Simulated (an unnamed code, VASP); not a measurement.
## BeSe in two plane-wave programs

Aim: how closely do two programs agree when they are given the same cell, functional and k mesh?

Program: the unnamed code. Level of theory: plane waves, with VASP 6.6.1 beside it; relaxation of cell and atoms at LDA and band structure at HSE06, spin-orbit coupling. Results are calculated unless marked as measured.

The database entry behind the starting cell differs from later determinations by our own check (about 1.3 % short), so it need not match the best structure at ambient conditions.

**1. Starting point**

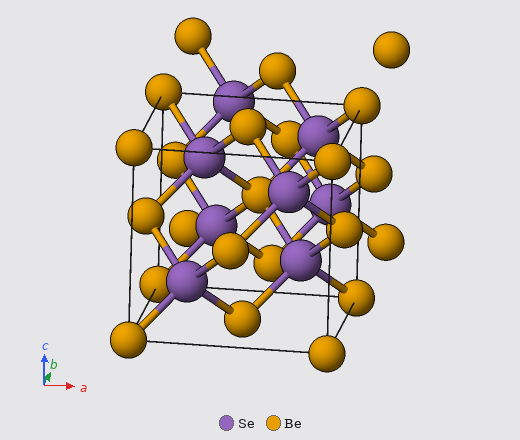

The starting structure, seen slightly off an axis (selenium purple, beryllium orange). 1×2×1 cells are drawn. This picture shows the conventional cell, with its axes. Bonds to atoms that aren't drawn are left out. Some periodic images of atoms are drawn too.

**2. The unnamed code: relaxation of cell and atoms, LDA**

The unnamed code runs on its default PAW (the set named soft_2) files.

The relaxed volume is the usual yardstick between codes: its relative difference is about their pressure difference at one cell divided by the bulk modulus.

Contents of input.yaml:

```yaml
crystal:
  lattice:
    - [0.0, 2.535, 2.535]
    - [2.535, 0.0, 2.535]
    - [2.535, 2.535, 0.0]
  atoms:
    - { symbol: Se, position: [0.75, 0.75, 0.75] }
    - { symbol: Be, position: [0.0, 0.0, 0.0] }
hamiltonian:
  xc: lda
  pseudopotentials: { kind: paw }
kpoints:
  mp_grid: { grid: [8, 8, 8] }
scf:
  occupations: { method: gaussian, width: 0.03 }
relax:
  f_tol: 0.01
  max_steps: 60
  cell: { stress_tol: 0.05 }
output:
  forces: true
  stress: true
```

Run with:

```
dft run input.yaml --threads 4 --pin off --max-ram 9216MiB --backend cpu --events-out ev --progress --plain --runs-dir out
```

Numbers of over 12 decimals in the logs are rounded to 6 here.

Output:

```text
Engine: dft, aarch64-unknown-linux-gnu
Pseudopotentials: kind: paw
Pseudopotential: Se, paw, valence charge 16, recommended cutoff 420 eV (normal), Se.paw
Pseudopotential: Be, paw, valence charge 2, recommended cutoff 420 eV (normal), Be.paw
Functional definition: SPW92
  exchange = slater_x
  correlation = pw_c
Crystal: 2 atoms, lattice volume = 32.581 Å³
Basis set: ecut = 420 eV, 609 PW (Γ)
Bands: 13, of which v1, the nominal top of the filled ones, is band 9 counted from 1 (8 counted from 0)
Symmetry: 24 space group operations
Space group: F-43m (ITA 216), of the structure as read, at distance tolerance 3.2e-5 Å
k-points: 29 of 512 (time reversal used)
Non-local potential: Se, projectors of the file, l = 0: 2, l = 1: 2, l = 2: 3, l = 3: 1
Non-local potential: Be, projectors of the file, l = 0: 2, l = 1: 2, l = 2: 1
PAW form: soft (Blöchl's): semilocal exchange-correlation on the pseudo side does not see the compensation charge
PAW frozen core: Se, regenerated for the run's functional, and the local potential with it (the file was generated under x = pbe(κ = 0.804, μ = 0.219515), c = pbe(β = 0.066725))
PAW frozen core: Be, regenerated for the run's functional, and the local potential with it (the file was generated under x = pbe(κ = 0.804, μ = 0.219515), c = pbe(β = 0.066725))
PAW one-centre angular grid: Se, 590 points (default); XC on 64 Gauss nodes
PAW one-centre angular grid: Be, 110 points (default); XC on 64 Gauss nodes
Initial density: superposition of atomic densities (neutral atoms: chi_scale 0, normalization atom), corrected by the library's trained network
Initial wavefunctions: pseudopotential atomic-orbital guess
Functional: x = slater, c = lda
SCF iter   1: F=—  HF=-5473.136782 eV  |F-HF|=—  |Δ(HF+E_count)|=         —  Δρ=4.64e-3  dr2=3.87e-3  ethr=1.77e-3  ⟨swp⟩=6.2  Hψ=2336  notcnv=0
preconditioner: auto → none  [insulator: Δε(μ)=2.408 eV  Ē_g=12.354 eV  σ=0.030 eV  W_gap=1.00  n_scr=8 (ndim 8)  ℏωp=18.4 eV  f_vac=0.008  D(μ)=0.00/eV (n_scr^D=0)  ε∞_Penn≈3.2]
SCF iter   2: F=—  HF=-5473.135746 eV  |F-HF|=—  |Δ(HF+E_count)|=   1.04e-3  Δρ=1.77e-3  dr2=4.54e-4  ethr=2.15e-5  ⟨swp⟩=2.2  Hψ=739  notcnv=0
SCF iter   3: F=—  HF=-5473.135675 eV  |F-HF|=—  |Δ(HF+E_count)|=   7.13e-5  Δρ=7.32e-4  dr2=8.31e-5  ethr=2.52e-6  ⟨swp⟩=2.0  Hψ=630  notcnv=0
SCF iter   4: F=—  HF=-5473.135655 eV  |F-HF|=—  |Δ(HF+E_count)|=   2.01e-5  Δρ=1.48e-4  dr2=3.04e-6  ethr=4.62e-7  ⟨swp⟩=2.9  Hψ=644  notcnv=0
iter 5 did not close the SCF: its close was put off for the readings that it lacked (scf_convergence_deferred on its scf_iter line)
SCF iter   5: F=-5473.135655 eV  HF=-5473.135655 eV  |F-HF|=1.28e-8  |Δ(HF+E_count)|=   1.55e-8  Δρ=7.56e-6  dr2=1.78e-8  ethr=1.69e-8  ⟨swp⟩=1.0  Hψ=382  notcnv=0
SCF iter   6: F=-5473.135655 eV  HF=-5473.135655 eV  |F-HF|=2.56e-10  |Δ(HF+E_count)|=   3.85e-9  Δρ=1.44e-6  dr2=3.73e-10  ethr=9.92e-11  ⟨swp⟩=1.9  Hψ=1229  notcnv=0
SCF 1 converged in 6 iterations: F = -5473.135655 eV  dr2 = 3.73e-10
  greatest PAW one-centre occupation: 1.000 electrons in one spin orbital (limit 2), on the Se atom at site 0 (counted from 0), in its partial waves of l = 2
relax step   1: F+E_penalty+E_count = -5473.13565492 eV  Δ(F+E_penalty+E_count) = +0.000e0 eV  max|allowed force component| = 1.509e-16 eV/Å  Δτ_max = 0.0000 Å  P = +0.582 GPa  Ω = 32.581 Å³  (6 SCF iters, dr2 threshold 1.00e-7 eV, accepted)
[...]
relax step   2: F+E_penalty+E_count = -5473.13600842 eV  Δ(F+E_penalty+E_count) = -3.535e-4 eV  max|allowed force component| = 9.425e-17 eV/Å  Δτ_max = 0.0000 Å  P = +0.136 GPa  Ω = 32.752 Å³  energy of the carried Pulay correction = -2.742e-5 eV  (3 SCF iters, dr2 threshold 2.00e-7 eV, accepted)
[...]
relax step   3: F+E_penalty+E_count = -5473.13602240 eV  Δ(F+E_penalty+E_count) = -1.398e-5 eV  max|allowed force component| = 8.066e-17 eV/Å  Δτ_max = 0.0000 Å  P = +0.001 GPa  Ω = 32.804 Å³  energy of the carried Pulay correction = -3.583e-5 eV  (3 SCF iters, dr2 threshold 4.64e-8 eV, accepted)
[...]
relax step   4: F+E_penalty+E_count = -5473.13605498 eV  Δ(F+E_penalty+E_count) = -3.258e-5 eV  max|allowed force component| = 6.997e-17 eV/Å  Δτ_max = 0.0000 Å  P = +0.001 GPa  Ω = 32.804 Å³  stress off target by 1.18e-3 GPa  SCF on the basis re-selected at this cell (its energy is not comparable with the rows above)  (4 SCF iters)
basis re-selected at this cell: Δ(F+E_penalty+E_count) = -3.258e-5 eV, ΔP = +0.000 GPa vs the last step (what re-selecting the basis moved, of the pressure what is left beyond the Pulay correction that the steps carried, after the strain that the cell walked since its last selection, with what the two solves' SCF thresholds leave and, on support functions, any second-order correction that the steps lacked; it is no measure of the basis error at this ecutwfc). The dense FFT grid was sized anew with the basis: this SCF ran on 25×25×25 points, the steps before it on 24×24×24, so part of this shift can come from that change (see relax.cell in the input reference). [rest of the remark cut]
SCF converged after 4 iterations
Free energy (F): -5473.136055 eV
Harris-Foulkes:  -5473.136055 eV  (|F-HF|=5.46e-12)
Internal energy: -5473.136055 eV  (E = F + TS)
E sigma→0 (E₀):  -5473.136055 eV
Fermi energy:    8.417549 eV
--- Per-component energies (eV) ---
  E_band       = -382.552519
  E_kinetic    = 141.066643
  E_local      = -2497.012815  (includes V_loc(G=0)·N_el)
  E_nonlocal   = -585.185624
  E_hartree    = 1232.888515
  E_xc         = -123.937639
  E_vxc        = -120.328275  (∫ρ·V_xc dr)
  E_paw        = -1881.499921  (= ΣΔE_a)
  E_vpaw       = 213.131077  (= ΣTr[D̂ρ^β])
  E_aug_tail   = -0.000583  (compensation charges beyond the density's cutoff)
  E_ewald      = -1761.702279
  E_core_change = 2.247649  (= ΣΔE_core)
  E_smearing   = -0.000000  (= −TS)
  E_closure    = -0.000000  (closes the sum)
  Σ components = -5473.136055   (vs F -5473.136055, Δ=0.00e0)
--- Forces (eV/Å), atoms counted from 1 ---
  atom   1  Se     0.00000000     0.00000000     0.00000000
  atom   2  Be     0.00000000     0.00000000     0.00000000
  max |Σ_I F_I| component: 1.56e-16 eV/Å
--- Stress (GPa, compression-positive) ---
        0.001179       0.000000      -0.000000
       -0.000000       0.001179       0.000000
        0.000000       0.000000       0.001179
  P = ⅓ Tr σ = 0.0012 GPa (0.012 kbar)
--- Relaxed structure (3 steps of the walk, 3 accepted, 1 SCFs on fresh bases) ---
  F+E_penalty+E_count = -5473.13605498 eV   max|allowed force component| = 6.997e-17 eV/Å   (the final SCF, on the basis selected at the relaxed cell)
  cell:  # Å, volume = 32.8041 Å³
    - [0, 2.540774, 2.540774]
    - [2.540774, 0, 2.540774]
    - [2.540774, 2.540774, 0]
  atoms:
    - { symbol: Se, position: [0.75, 0.75, 0.75] }
    - { symbol: Be, position: [0, 0, 0] }
```

Wall time 1.4 s (4 threads of Arm Neoverse V1, shared host); peak memory 0.3 GiB; 4.4 s of CPU time.

**3. VASP: relaxation of cell and atoms, LDA**

The same cell, functional (in two slightly different forms), mesh and smearing now go to VASP, with its own data sets and cutoff.

Lines of VASP's logs that name or quote its potential files are left out.

Contents of INCAR:

```
SYSTEM = BeSe
PREC = Accurate
ENCUT = 450
EDIFF = 1E-06
NELM = 100
ISMEAR = 0
SIGMA = 0.03
LREAL = .FALSE.
ALGO = Normal
GGA = CA
NBANDS = 10
LORBIT = 11
LWAVE = .FALSE.
LCHARG = .FALSE.
KPAR = 4
IBRION = 2
NSW = 50
ISIF = 3
EDIFFG = -0.006
```

Contents of POSCAR:

```
BeSe
1.0
    0.0000000000      2.5350000000      2.5350000000
    2.5350000000      0.0000000000      2.5350000000
    2.5350000000      2.5350000000      0.0000000000
Se Be
1 1
Direct
    0.7500000000      0.7500000000      0.7500000000
    0.0000000000      0.0000000000      0.0000000000
```

Contents of KPOINTS:

```
Automatic mesh
0
Gamma
8 8 8
0 0 0
```

The projector-augmented-wave data sets are Se and Be (LDA family, release 64).

Run with:

```
mpirun -np 4 vasp_std
```

Output:

```text
[banner, memory and clock lines left out]
running    4 mpi-ranks, on    1 nodes
 distrk:  each k-point on    1 cores,    4 groups
 distr:  one band on    1 cores,    1 groups

 POSCAR found type information on POSCAR SeBe
 POSCAR found :  2 types and       2 ions
 LDA part: xc-table for (Slater(with rela. corr.)+CA(PZ))
 , standard interpolation
 POSCAR, INCAR and KPOINTS ok, starting setup
 FFT: planning ... GRIDC
 FFT: planning ... GRID_SOFT
 FFT: planning ... GRID
 WAVECAR not read
 entering main loop
       N       E                     dE             d eps       ncg     rms          rms(c)
DAV:   1     0.190981875974E+02    0.19098E+02   -0.35184E+03   580   0.608E+02
DAV:   2    -0.927559242966E+01   -0.28374E+02   -0.27066E+02   830   0.102E+02
DAV:   3    -0.102167113807E+02   -0.94112E+00   -0.94030E+00   702   0.207E+01
DAV:   4    -0.102202190326E+02   -0.35077E-02   -0.35074E-02   728   0.143E+00
DAV:   5    -0.102202301227E+02   -0.11090E-04   -0.11090E-04   684   0.749E-02    0.373E+00
DAV:   6    -0.100715237077E+02    0.14871E+00   -0.82784E-02   656   0.143E+00    0.225E+00
DAV:   7    -0.100087064671E+02    0.62817E-01   -0.13456E-01   664   0.184E+00    0.258E-01
DAV:   8    -0.100088434725E+02   -0.13701E-03   -0.27453E-03   668   0.349E-01    0.186E-02
DAV:   9    -0.100088442558E+02   -0.78327E-06   -0.21643E-05   716   0.336E-02    0.187E-02
DAV:  10    -0.100088453472E+02   -0.10914E-05   -0.31847E-06   674   0.897E-03    0.277E-03
DAV:  11    -0.100088454175E+02   -0.70243E-07   -0.62919E-07   390   0.378E-03
   1 F= -.10008845E+02 E0= -.10008845E+02  d E =-.100088E+02
 curvature:   0.00 expect dE= 0.000E+00 dE for cont linesearch  0.000E+00
 trial: gam= 0.00000 g(F)=  0.505E-47 g(S)=  0.229E-02 ort = 0.000E+00 (trialstep = 0.100E+01)
 search vector abs. value=  0.229E-02
 bond charge predicted
       N       E                     dE             d eps       ncg     rms          rms(c)
DAV:   1    -0.100138362836E+02   -0.49909E-02   -0.77712E-02   608   0.142E+00    0.351E-01
DAV:   2    -0.100102801815E+02    0.35561E-02   -0.77573E-03   618   0.413E-01    0.130E-01
DAV:   3    -0.100097194958E+02    0.56069E-03   -0.25147E-03   642   0.236E-01    0.672E-02
DAV:   4    -0.100096878631E+02    0.31633E-04   -0.54302E-05   628   0.433E-02    0.386E-02
DAV:   5    -0.100096772424E+02    0.10621E-04   -0.15102E-05   676   0.223E-02    0.126E-02
DAV:   6    -0.100096771724E+02    0.70076E-07   -0.22303E-07   354   0.340E-03
   2 F= -.10009677E+02 E0= -.10009677E+02  d E =-.831755E-03
 trial-energy change:   -0.000832  1 .order   -0.000824   -0.002288    0.000640
 step:   0.7841(harm=  0.7814)  dis= 0.00000  next Energy=   -10.009746 (dE=-0.901E-03)
 bond charge predicted
       N       E                     dE             d eps       ncg     rms          rms(c)
DAV:   1    -0.100099334333E+02   -0.25619E-03   -0.35745E-03   606   0.306E-01    0.763E-02
DAV:   2    -0.100097679583E+02    0.16547E-03   -0.35837E-04   606   0.884E-02    0.280E-02
DAV:   3    -0.100097417372E+02    0.26221E-04   -0.11698E-04   638   0.508E-02    0.151E-02
DAV:   4    -0.100097402673E+02    0.14699E-05   -0.25127E-06   592   0.933E-03    0.862E-03
DAV:   5    -0.100097397599E+02    0.50741E-06   -0.69898E-07   318   0.489E-03
   3 F= -.10009740E+02 E0= -.10009740E+02  d E =-.894342E-03
 curvature:  -0.39 expect dE=-0.111E-06 dE for cont linesearch -0.111E-06
 trial: gam=-0.01104 g(F)=  0.339E-47 g(S)=  0.285E-06 ort = 0.256E-04 (trialstep = 0.957E+00)
 search vector abs. value=  0.136E-09
 reached required accuracy - stopping structural energy minimisation
```

Hardware: 4 MPI ranks of AMD EPYC 7R43 (Zen 3), shared host.

OUTCAR, selected parts (step 3):

```text
ion  position               nearest neighbor table
   1  0.750  0.750  0.750-   2 2.20   2 2.20   2 2.20   2 2.20
   2  0.000  0.000  0.000-   1 2.20   1 2.20   1 2.20   1 2.20

  LATTYP: Found a face centered cubic cell.
 ALAT       =     5.0700000000

 Subroutine GETGRP returns: Found 24 space group operations
 (whereof 24 operations were pure point group operations)

The static configuration has the point symmetry T_d .

 Found     29 irreducible k-points:

   k-points           NKPTS =     29   k-points in BZ     NKDIM =     29   number of bands    NBANDS=     10

   dimension x,y,z NGX =    28 NGY =   28 NGZ =   28
   dimension x,y,z NGXF=    56 NGYF=   56 NGZF=   56

   ENCUT  =  450.0 eV  33.07 Ry    5.75 a.u.   6.20  6.20  6.20*2*pi/ulx,y,z

   NELECT =       8.0000    total number of electrons

 k-points in reciprocal lattice and weights: Automatic mesh
   0.00000000  0.00000000  0.00000000       0.002
   0.12500000  0.00000000  0.00000000       0.016
   0.25000000  0.00000000  0.00000000       0.016
   0.37500000  0.00000000  0.00000000       0.016
   0.50000000  0.00000000  0.00000000       0.008
   0.12500000  0.12500000  0.00000000       0.012
   0.25000000  0.12500000  0.00000000       0.047
   0.37500000  0.12500000  0.00000000       0.047
   0.50000000  0.12500000  0.00000000       0.047
[...]
-0.37500000  0.50000000  0.12500000       0.023
  -0.25000000  0.50000000  0.25000000       0.012

 average (electrostatic) potential at core
       1 -59.8838       2 -32.7923

 E-fermi :   3.8600

 k-point     1 :       0.0000    0.0000    0.0000
  band No.  band energies     occupation
      1     -10.3875      2.00000
      2       3.6459      2.00000
      3       3.6459      2.00000
      4       3.6459      2.00000
      5       8.0865      0.00000
      6       8.5807      0.00000
      7       8.5807      0.00000
      8       8.5807      0.00000
      9      15.6813      0.00000
    ...

 k-point     2 :       0.1250    0.0000    0.0000
  band No.  band energies     occupation
      1     -10.2266      2.00000
      2       2.2773      2.00000
      3       3.4211      2.00000
      4       3.4211      2.00000
      5       8.2018      0.00000
      6       8.9458      0.00000
      7       8.9458      0.00000
      8       9.8677      0.00000
      9      15.2734      0.00000
    ...

 k-point     3 :       0.2500    0.0000    0.0000
  band No.  band energies     occupation
      1      -9.7872      2.00000
      2       0.1060      2.00000
      3       2.9844      2.00000
      4       2.9844      2.00000
      5       8.1338      0.00000
      6       9.5058      0.00000
      7       9.5058      0.00000
      8      12.0770      0.00000
      9      14.9364      0.00000
    ...

  Total        0.0019860      0.0019860      0.0019860      0.0000000      0.0000000      0.0000000
  in kB        0.0966810      0.0966810      0.0966810      0.0000000      0.0000000      0.0000000
  external PRESSURE =       0.0966810 kB  Pullay stress =       0.0000000 kB

  energy-cutoff  :      450.00
  volume of cell :       32.91
      direct lattice vectors                 reciprocal lattice vectors
    -0.000000000  2.543525462  2.543525462    -0.196577549  0.196577549  0.196577549
     2.543525462  0.000000000  2.543525462     0.196577549 -0.196577549  0.196577549
     2.543525462  2.543525462  0.000000000     0.196577549  0.196577549 -0.196577549

 POSITION                                       TOTAL-FORCE (eV/Angst)
 -----------------------------------------------------------------------------------
      3.81529      3.81529      3.81529        -0.000000     -0.000000     -0.000000
      0.00000      0.00000      0.00000         0.000000      0.000000      0.000000
 -----------------------------------------------------------------------------------
    total drift:                                0.000000      0.000000      0.000000

  FREE ENERGIE OF THE ION-ELECTRON SYSTEM (eV)
  ---------------------------------------------------
  free  energy   TOTEN  =       -10.0097397599 eV

  energy  without entropy=      -10.0097397599  energy(sigma->0) =      -10.00973976

 reached required accuracy - stopping structural energy minimisation

 total charge
# of ion       s       p       d       tot
------------------------------------------
    1        1.428   2.542   0.034   4.003
    2        0.383   0.640   0.000   1.024
--------------------------------------------------
tot          1.811   3.182   0.034   5.027

[... 3 further parts left out ...]
```

CONTCAR:

```
BeSe
   1.00000000000000
    -0.0000000000000000    2.5435254621602059    2.5435254621602059
     2.5435254621602059    0.0000000000000000    2.5435254621602059
     2.5435254621602059    2.5435254621602059    0.0000000000000000
  Se              Be
     1     1
Direct
     0.7500000000000000    0.7500000000000000    0.7500000000000000
     0.0000000000000000    0.0000000000000000    0.0000000000000000
```

**4. Comparison**

Known differences besides the PAW data sets themselves: the two LDA forms differ slightly; both relaxations stop at a tolerance, which leaves soft axes loose, and VASP keeps its plane-wave basis; the data sets hold 18 valence electrons in the unnamed code (default PAW (the set named soft_2) files) and 8 in VASP; the cutoff is 420 eV in the unnamed code and 450 eV in VASP; the unnamed code makes its cores anew for this functional, VASP keeps those of its LDA data sets; the unnamed code adds a Pulay correction to the stress that steers its cell, VASP none. Total energies have different zeros and are not compared.

The two programs side by side:

```csv
quantity,unnamed code,VASP,difference
volume (Å³),32.80,32.91,-0.32 %
"edge a after relaxation, in the typed setting (Å)",3.593,3.597,-0.11 %
```

The walks stopped with 0.00 GPa left in the unnamed code and 0.01 GPa in VASP; each walk ends within a tolerance, so the volume difference is uncertain by about these residues over the bulk modulus, most in soft cells.

**5. The unnamed code: band structure, HSE06, spin-orbit coupling**

The same path points are solved in both programs, so levels can be compared one by one.

Contents of input.yaml:

```yaml
crystal:
  lattice:
    - [0.0, 2.535, 2.535]
    - [2.535, 0.0, 2.535]
    - [2.535, 2.535, 0.0]
  atoms:
    - { symbol: Se, position: [0.75, 0.75, 0.75] }
    - { symbol: Be, position: [0.0, 0.0, 0.0] }
hamiltonian:
  xc: { exchange: pbe, correlation: pbe, exx: { coeff: 0.25, omega: 0.2 } }
  pseudopotentials: { kind: paw_fr }
magnetization:
  noncollinear: true
  spin_orbit: true
kpoints:
  mp_grid: { grid: [5, 5, 5] }
  band_path:
    path:
      - [0.0, 0.0, 0.0]
      - [0.5, 0.0, 0.5]
      - [0.5, 0.22222, 0.72222]
      - [0.40278, 0.34722, 0.75]
      - [0.125, 0.125, 0.25]
      - [0.27778, 0.27778, 0.27778]
      - [0.55556, 0.38889, 0.55556]
      - [0.58333, 0.25, 0.66667]
      - [0.5, 0.30556, 0.69444]
      - [0.48611, 0.48611, 0.52778]
      - [0.625, 0.25, 0.625]
      - [0.5, 0.0, 0.5]
    npoints: 1
scf:
  occupations: { method: gaussian, width: 0.03 }
  n_extra_bands: 14
output:
  forces: true
  stress: true
  eigenvalues: true
```

Run with:

```
dft run input.yaml --threads 4 --pin off --max-ram 9216MiB --backend cpu --events-out ev --progress --plain --runs-dir out
```

Output:

```text
[...]
k-point 0: bands = [... 14 lower, 7.1340, 7.1340, 7.1340, 7.1340, 12.8116, 12.8116, 13.0524, 13.0524, ... 10 higher]
  k-point 1: bands = [... 14 lower, 6.3216, 6.3216, 6.6006, 6.6008, 12.7187, 12.7187, 13.8450, 13.8450, ... 10 higher]
  k-point 2: bands = [... 14 lower, 5.6980, 5.6980, 5.9651, 5.9652, 12.5434, 12.5434, 14.0969, 14.0969, ... 10 higher]
  k-point 9: bands = [... 14 lower, 2.8558, 2.9514, 3.9778, 4.0322, 13.5165, 13.5514, 14.5838, 14.5995, ... 10 higher]
[key lines of the parts left out:]
Magnetization: |M| = 0.0000 μB,  M = (+0.0000, +0.0000, +0.0000) μB
Free energy (F): -5564.390026 eV
Fermi energy:    8.888206 eV
P = ⅓ Tr σ = 4.1172 GPa (41.172 kbar)
```

Wall time 98 s (4 threads); peak memory 0.99 GiB.

(Continued in part 2 of 2.)

[Lines on the potential files, build, host, timing and source positions are cut from VASP's logs without a mark.]

[Logs are printed without paths, hosts, clocks, repeated set-up lines and the standing remarks that a program may print on its own settings, such as how far it seeks lower states.]

[Hosts, paths, dates, database ids (printed as entryN), source tags and the programs' standing remarks are cut or masked in the printed files.]
